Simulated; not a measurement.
# C$_{8}$N: geometry relaxation (part 1 of 3)

C$_{8}$N (slab, 9 atoms in the cell), computed with DFT PBE+D3(BJ), scalar-relativistic, plane waves, PAW, PAW set soft_1, spin-polarised.

The structure derives from an entry of the Crystallography Open Database. The input holds or restrains some coordinates. Forces given for the steps count only the free coordinates. Figures and captions count atoms from 1; the log counts them from 0 in places.

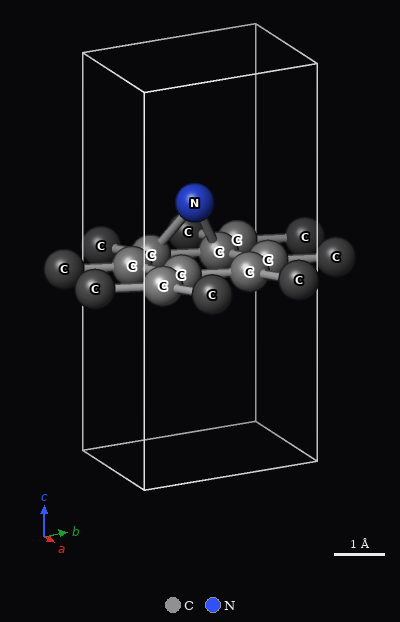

Figure 1. The starting structure (ball-and-stick view of the cell of the calculation, with the vacuum cut short, seen slightly off an axis; neighbours outside the cell are drawn fainter). An atom can appear more than once, as a periodic image.

Key numbers

- outcome: converged under the restraints of the input
- electrons treated: 37
- free energy: −2385.8062 eV
- work function, top face: 5.70 eV
- work function, bottom face: 3.99 eV
- Fermi energy: −1.987 eV
- gap on the k-point mesh: 0.33 eV
- net moment of the cell: 1.00 μB
- integrated absolute moment: 1.27 μB
- final volume: 326.43 Å³
- work function (upper face): 5.70 eV
- largest force (length of the vector) at the end, held atoms and coordinates included: 1.677 eV/Å
- hardware: 1 thread of Intel Xeon @ 2.50GHz (Skylake/Cascade Lake), 32 GiB of memory available, shared host
- wall time: 2.7 min
- peak memory: 0.63 GiB

Notes

Warnings of the run: the structure was made exactly symmetric; the exchange-correlation potential is rough where the density is thin.

Input file
```yaml
crystal:
  lattice:
    - [4.9313048824, -1.0e-10, 0.0]
    - [-2.4656524412, 4.270635302, 0.0]
    - [0.0, 0.0, 15.5000331944]
  atoms:
    - { symbol: C, position: [0.3333333333, 0.1666666667, 0.258066105] }
    - { symbol: C, position: [0.3333333333, 0.6666666667, 0.258066105] }
    - { symbol: C, position: [0.8333333333, 0.1666666667, 0.258066105] }
    - { symbol: C, position: [0.8333333333, 0.6666666667, 0.258066105] }
    - { symbol: C, position: [0.1666666667, 0.3333333333, 0.2580639635] }
    - { symbol: C, position: [0.1666666667, 0.8333333333, 0.2580639635] }
    - { symbol: C, position: [0.6666666667, 0.3333333333, 0.2580639635] }
    - { symbol: C, position: [0.6666666667, 0.8333333333, 0.2580639635] }
    - { symbol: "N", position: [0.4166666667, 0.5, 0.3341062538], spin: 3.0 }
basis:
  ecutwfc: 420
kpoints:
  mp_grid: { grid: [6, 6, 1] }
hamiltonian:
  xc: pbe
  pseudopotentials: { kind: paw, paw: { folder: soft_1 } }
  dispersion: d3bj
scf:
  occupations: { method: gaussian, width: 0.1 }
output:
  forces: true
  eigenvalues: true
  populations: true
  write_density: true
  write_potential: true
  elf: true
  volumetric_format: npy
magnetization:
  spin_polarized: true
relax:
  adjacent_minimum: "off"
  f_tol: 0.025
  max_steps: 16
  constraints: [{ sites: [0, 1, 2, 3, 4, 5, 6, 7] }, { sites: [8], fix: xy }]
efield:
  axis: 3
  dipole_correction: true
  ramp_width: 0.04
```

Launched with:
```bash
dft run input.yaml --threads 1 --pin off --max-ram 3072MiB --backend cpu --events-out ev --progress --plain --runs-dir out
```

What the program printed
```
Warning: the atoms were moved onto the symmetric positions of the space group found under crystal.symmetry.tolerance 1.0e-5 (fractional; no operation is sought that the atoms, as they stand in a round, miss by more than twice it, and no atom is moved by as much as it), and the run uses the moved positions. Before a round's move an operation carried an atom to 3.32e-5 Å from where it should land, the largest such distance. Atom 0 (counting from 0) moved farthest, by 1.66e-5 Å; the longest move in fractions of the cell, of whichever atom, is 0.10 of the tolerance, in 1 round. To run the atoms as typed, lower crystal.symmetry.tolerance until the operations that they miss are no longer found, or set crystal.symmetry.detect: false (a key that needs symmetry detection or time reversal refuses this as the deck is read). The positions used, in the order of the run's atom list: position: [0.3333333333499999, 0.1666666667, 0.25806503425]; position: [0.33333333335000004, 0.6666666667, 0.25806503425]; position: [0.8333333333499999, 0.1666666667, 0.25806503425]; position: [0.8333333333499999, 0.6666666667, 0.25806503425]; position: [0.16666666665000002, 0.3333333333, 0.25806503425]; position: [0.16666666665000002, 0.8333333333, 0.25806503425]; position: [0.6666666666500001, 0.3333333333, 0.25806503425]; position: [0.66666666665, 0.8333333333, 0.25806503425]; position: [0.4166666667, 0.5, 0.3341062538]; The lattice was moved too: crystal.lattice keeps the space group found at crystal.symmetry.tolerance 1.0e-5 only nearly: the operation that it misses by the most changes a squared length by the fraction 4.06e-11. The run uses the lattice that is a stretch of the typed one, with no rotation, onto the one that keeps every operation to a double's rounding (on a very oblique basis the stretch itself rounds by more); the deck's lattice vector that moved farthest moved by 5.00e-11 Å. To run the lattice as typed, set crystal.symmetry.detect: false, as for the atoms. crystal.lattice made exact, in Å and degrees: [[4.9313048824, -5.0000082031189657e-11, 0.0], [-2.4656524411566987, 4.270635301975, 0.0], [0.0, 0.0, 15.5000331944]]. Pasted over the deck's crystal.lattice, beside positions in fractional coordinates, it runs the same cell (given as lengths and angles, that cell in the form's own orientation, a rigid turn of the misfit's size from the one run here, for which a checkpoint.post_process_only pass over this run's state can be refused: where this run relaxes nothing, give such a pass this deck's own crystal.lattice, as typed; behind a relaxation, as crystal.lattice, the state's own cell, identity.cell in its checkpoint.json), and a matrix so pasted ends this notice, except on a very skew basis of the lattice, where the rounding of the pasted numbers themselves can read as a misfit: the cell is then moved again, and that move is told again. The lattice as run is in this notice's lattice.as_run_ang field (Run.prep()["deck_notices"] in Python, the deck_notice line of an events file, deck_notices of dft run --dry-run=json, or deck_notices in record.json in the deck's checkpoint.write directory).
Engine: dft, x86_64-unknown-linux-gnu
Pseudopotentials: kind: paw
Pseudopotential: C, paw, valence charge 4, recommended cutoff 420 eV (normal), [file]
Pseudopotential: N, paw, valence charge 5, recommended cutoff 420 eV (normal), [file]
Functional definition: PBE
  parameter kappa = 0.804
  parameter beta = 0.06672455060314922
  exchange = pbe_x(kappa = kappa, mu = beta*pi^2/3)
  correlation = pbe_c(beta = beta)
Crystal: 9 atoms, lattice volume = 326.428 Å³
Basis set: ecut = 420 eV, 6429 PW (Γ), exchange–correlation on 72×72×216 points (8 copies of the dense FFT grid, shifted against one another)
Bands: 29, of which v1, the nominal top of the filled ones, is band 19 counted from 1 (18 counted from 0)
Symmetry: 2 space group operations
k-points: 13 of 36 (time reversal used)
Non-local potential: C, projectors of the file, l = 0: 2, l = 1: 2, l = 2: 1
Non-local potential: N, projectors of the file, l = 0: 2, l = 1: 2, l = 2: 1
PAW form: soft (Blöchl's): semilocal exchange-correlation on the pseudo side does not see the compensation charge
PAW one-centre angular grid: C, 110 points (default); XC on 64 Gauss nodes
PAW one-centre angular grid: N, 110 points (default); XC on 64 Gauss nodes
Initial density: superposition of atomic densities (neutral atoms: chi_scale 0, normalization atom)
Starting moments: Σ|m| = 3 μB on 1 of 9 sites
Initial wavefunctions: pseudopotential atomic-orbital guess
Functional: x = pbe(κ = 0.804, μ = 0.2195149727645171), c = pbe(β = 0.06672455060314922)
SCF iter   1: F=—  HF=-2387.377606 eV  |F-HF|=—  |Δ(HF+E_count)|=         —  Δρ=3.90e-2 (↑3.90e-2 ↓3.80e-2)  dr2=1.09e1  dr2_m=1.68e0  M=1.057 μB ∫|m|=1.515 μB  β_m=0.30  ethr=3.10e-3  p=0.000 e·Å  D=2.28e-7 V/Å  ΔV_dip=-0.00 eV  dr2_dipole=5.36e-3  V_vac-E_F(+/−)=7.48/7.48 eV  ⟨swp⟩=8.6  Hψ=4594  notcnv=0  defer=26
efield: sawtooth ramp at fractional position 0.7761 (placed from the atoms, in the widest stretch of the axis that holds none; the zero of the levels goes with the place), width 0.0400; the density the first Hamiltonian is built on has a dipole p = 0.000 e·Å; the dipole correction subtracts the counter field D = 2.28e-7 V/Å, which shifts the + side's vacuum level by -0.00 eV against the − side's; the planar-averaged density in the ramp window peaks in size at 1.2e-6 e/Å³
preconditioner: auto → Resta (q_TF=auto, 1.898 Å⁻¹)  ε∞=1.6  [insulator: Δε(μ)=0.193 eV  Ē_g=15.665 eV  σ=0.100 eV  W_gap=0.78  n_scr=38 (ndim 8)  ℏωp=12.3 eV  f_vac=0.699  D(μ)=0.82/eV (n_scr^D=2)  ε∞_Penn≈1.6  vacuum switching on, ρ_ref=1.8e-2 e/Å³]
spin=Collinear: Resta preconditioning applied to the charge; magnetization (m = ρ↑ − ρ↓) channel mixes plain (no charge-response kernel on spin).
SCF iter   2: F=—  HF=-2385.312056 eV  |F-HF|=—  |Δ(HF+E_count)|=    2.07e0  Δρ=3.07e-2 (↑2.44e-2 ↓3.07e-2)  dr2=4.18e0  dr2_m=1.10e0  M=1.000 μB ∫|m|=1.356 μB  β_m=0.30  ethr=3.10e-3  p=0.023 e·Å  D=1.29e-2 V/Å  ΔV_dip=-0.20 eV  dr2_dipole=3.89e-2  V_vac-E_F(+/−)=6.35/6.55 eV  ⟨swp⟩=2.7  Hψ=1560  notcnv=0  defer=149  κ⁻¹=1.0e0(r=1)
SCF iter   3: F=—  HF=-2384.438331 eV  |F-HF|=—  |Δ(HF+E_count)|=   8.74e-1  Δρ=1.93e-2 (↑1.93e-2 ↓1.61e-2)  dr2=9.10e-1  dr2_m=6.85e-1  M=1.000 μB ∫|m|=1.275 μB  β_m=0.30  ethr=3.10e-3  p=-0.099 e·Å  D=-5.48e-2 V/Å  ΔV_dip=0.85 eV  dr2_dipole=4.55e-3  V_vac-E_F(+/−)=5.63/4.78 eV  ⟨swp⟩=3.3  Hψ=1670  notcnv=0  defer=133  κ⁻¹=6.5e-1(r=2)
SCF iter   4: F=—  HF=-2384.410516 eV  |F-HF|=—  |Δ(HF+E_count)|=   2.78e-2  Δρ=1.30e-2 (↑1.30e-2 ↓1.19e-2)  dr2=4.64e-2  dr2_m=4.38e-1  M=0.993 μB ∫|m|=1.206 μB  β_m=0.30  ethr=2.46e-3  p=-0.115 e·Å  D=-6.40e-2 V/Å  ΔV_dip=0.99 eV  dr2_dipole=4.42e-5  V_vac-E_F(+/−)=4.91/3.92 eV  ⟨swp⟩=3.4  Hψ=1437  notcnv=0  defer=117  κ⁻¹=6.6e-3(r=3)
SCF iter   5: F=—  HF=-2384.550394 eV  |F-HF|=—  |Δ(HF+E_count)|=   1.40e-1  Δρ=9.83e-3 (↑9.25e-3 ↓9.83e-3)  dr2=1.59e-2  dr2_m=2.67e-1  M=0.982 μB ∫|m|=1.156 μB  β_m=0.30  ethr=1.25e-4  p=-0.123 e·Å  D=-6.82e-2 V/Å  ΔV_dip=1.06 eV  dr2_dipole=8.91e-4  V_vac-E_F(+/−)=4.99/3.94 eV  ⟨swp⟩=2.9  Hψ=1360  notcnv=0  defer=104  κ⁻¹=7.3e-4(r=4)
SCF iter   6: F=—  HF=-2384.634604 eV  |F-HF|=—  |Δ(HF+E_count)|=   8.42e-2  Δρ=7.74e-3 (↑7.74e-3 ↓7.10e-3)  dr2=2.47e-3  dr2_m=1.65e-1  M=0.967 μB ∫|m|=1.112 μB  β_m=0.30  ethr=4.30e-5  p=-0.145 e·Å  D=-8.06e-2 V/Å  ΔV_dip=1.25 eV  dr2_dipole=1.51e-4  V_vac-E_F(+/−)=5.07/3.82 eV  ⟨swp⟩=2.4  Hψ=1134  notcnv=0  defer=104  κ⁻¹=1.1e-4(r=5)
SCF iter   7: F=—  HF=-2384.683802 eV  |F-HF|=—  |Δ(HF+E_count)|=   4.92e-2  Δρ=6.06e-3 (↑5.79e-3 ↓6.06e-3)  dr2=1.18e-3  dr2_m=1.05e-1  M=0.952 μB ∫|m|=1.075 μB  β_m=1.20  ethr=6.68e-6  p=-0.141 e·Å  D=-7.83e-2 V/Å  ΔV_dip=1.21 eV  dr2_dipole=6.01e-5  V_vac-E_F(+/−)=5.07/3.86 eV  ⟨swp⟩=2.6  Hψ=1257  notcnv=0  defer=106
Mixer restart at iter 7: flushing history
spin-set hold released at iteration 7 (site moments contracting): the magnetisation degrees of freedom join the quasi-Newton model from the next iteration; the mixer history was flushed
SCF iter   8: F=—  HF=-2384.750063 eV  |F-HF|=—  |Δ(HF+E_count)|=   6.63e-2  Δρ=1.33e-3 (↑1.19e-3 ↓1.33e-3)  dr2=2.38e-3  dr2_m=3.97e-3  M=0.904 μB ∫|m|=0.973 μB  β_m=1.20  ethr=3.18e-6  p=-0.144 e·Å  D=-8.00e-2 V/Å  ΔV_dip=1.24 eV  dr2_dipole=7.39e-5  V_vac-E_F(+/−)=5.05/3.81 eV  ⟨swp⟩=3.0  Hψ=1711  notcnv=0  defer=106  κ⁻¹=1.0e0(r=1)
density mixer auto → broyden: gapped, with many states about μ (density of states about μ 0.52 of a free-electron gas's, 38 screened modes)
SCF iter   9: F=—  HF=-2384.758339 eV  |F-HF|=—  |Δ(HF+E_count)|=   8.28e-3  Δρ=5.55e-4 (↑5.55e-4 ↓3.56e-4)  dr2=9.25e-4  dr2_m=1.51e-4  M=0.897 μB ∫|m|=0.946 μB  β_m=1.20  ethr=3.18e-6  p=-0.148 e·Å  D=-8.21e-2 V/Å  ΔV_dip=1.27 eV  dr2_dipole=7.30e-6  V_vac-E_F(+/−)=5.05/3.78 eV  ⟨swp⟩=2.5  Hψ=1411  notcnv=0  defer=106  κ⁻¹=4.5e-2(r=2)
SCF iter  10: F=—  HF=-2384.763678 eV  |F-HF|=—  |Δ(HF+E_count)|=   5.34e-3  Δρ=3.02e-4 (↑2.84e-4 ↓3.02e-4)  dr2=4.31e-4  dr2_m=3.00e-5  M=0.894 μB ∫|m|=0.939 μB  β_m=1.20  ethr=2.50e-6  p=-0.147 e·Å  D=-8.17e-2 V/Å  ΔV_dip=1.27 eV  dr2_dipole=7.19e-6  V_vac-E_F(+/−)=5.05/3.78 eV  ⟨swp⟩=2.2  Hψ=1140  notcnv=0  defer=106  κ⁻¹=4.6e-3(r=3)
SCF iter  11: F=—  HF=-2384.768703 eV  |F-HF|=—  |Δ(HF+E_count)|=   5.03e-3  Δρ=1.44e-4 (↑1.44e-4 ↓1.39e-4)  dr2=9.71e-5  dr2_m=2.42e-6  M=0.890 μB ∫|m|=0.932 μB  β_m=1.20  ethr=1.17e-6  p=-0.149 e·Å  D=-8.24e-2 V/Å  ΔV_dip=1.28 eV  dr2_dipole=3.02e-7  V_vac-E_F(+/−)=5.05/3.77 eV  ⟨swp⟩=2.0  Hψ=1132  notcnv=0  defer=106  κ⁻¹=1.0e-3(r=4)
SCF iter  12: F=—  HF=-2384.770829 eV  |F-HF|=—  |Δ(HF+E_count)|=   2.13e-3  Δρ=2.56e-5 (↑2.44e-5 ↓2.56e-5)  dr2=3.14e-6  dr2_m=1.59e-7  M=0.888 μB ∫|m|=0.926 μB  β_m=1.20  ethr=4.22e-8  p=-0.149 e·Å  D=-8.29e-2 V/Å  ΔV_dip=1.28 eV  dr2_dipole=2.27e-8  V_vac-E_F(+/−)=5.05/3.77 eV  ⟨swp⟩=26.0  Hψ=9496  notcnv=0  κ⁻¹=4.7e-5(r=5)
SCF iter  13: F=-2384.770890 eV  HF=-2384.770882 eV  |F-HF|=7.60e-6  |Δ(HF+E_count)|=   5.32e-5  Δρ=1.36e-5 (↑1.36e-5 ↓1.18e-5)  dr2=7.28e-7  dr2_m=1.32e-8  M=0.887 μB ∫|m|=0.926 μB  ethr=8.49e-9  p=-0.150 e·Å  D=-8.29e-2 V/Å  ΔV_dip=1.29 eV  dr2_dipole=3.62e-9  V_vac-E_F(+/−)=5.05/3.77 eV  ⟨swp⟩=15.0  Hψ=6466  notcnv=0
SCF 1 converged in 13 iterations: F = -2384.770890 eV  dr2 = 7.28e-7
  greatest PAW one-centre occupation: 0.862 electrons in one spin orbital (limit 2), on the N atom at site 8 (counted from 0), in its partial waves of l = 0
relax step   1: F+E_penalty+E_count = -2384.77088991 eV  Δ(F+E_penalty+E_count) = +0.000e0 eV  max|allowed force component| = 5.693e0 eV/Å  Δτ_max = 0.0000 Å  (13 SCF iters, dr2 threshold 1.56e-5 eV, accepted)
Initial density: handed on by an earlier stage of this run
Starting moments: Σ|m| = 3 μB on 1 of 9 sites; this step starts from the density that it was given
Initial wavefunctions: those handed on with the density
iter 1 solved again at ethr=3.58e-4 eV; its pass at ethr=3.10e-3 eV (dr2=1.33e-1 eV) is discarded
```
